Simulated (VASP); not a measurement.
# Electronic density of states of ZrO₂

ZrO₂ (space group Fm3̄m, No. 225), a = 5.070 Å. Computed with r²SCAN in VASP (7 × 7 × 7 k-points). The curves are smoothed (Gaussian, σ = 0.1 eV). Projections count the spheres around the atoms, so they don't add up to the total; percentages are shares of the projected part. Zero is the top of the valence band.

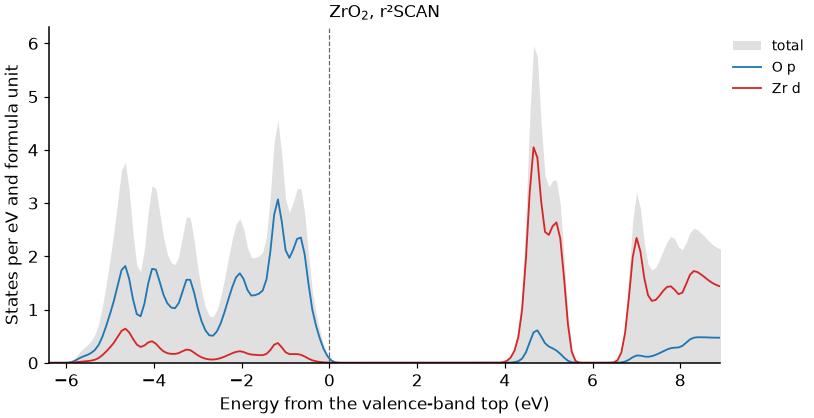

At the top of the valence band, within 1 eV of its edge, the states are nearly all O p (92 %). Above the gap of 4.0 eV, the first 1.5 eV of empty states are mostly Zr d (88 %) with O p (10 %). On a band path, which meets the edges better than this mesh, the gap is 3.9 eV. The highest peak of filled states in the plot, at about −1.2 eV, is mostly O p (87 %).

r²SCAN as a rule gives too small a gap. Pure ZrO₂ takes this form only at high temperature.

The run (VASP, SCF and DOS, r2SCAN, ZrO2, 3 atoms, k-mesh 7×7×7, cutoff 520 eV) took 32 s on 4 MPI ranks of AMD EPYC 7R43 (Zen 3), shared host.
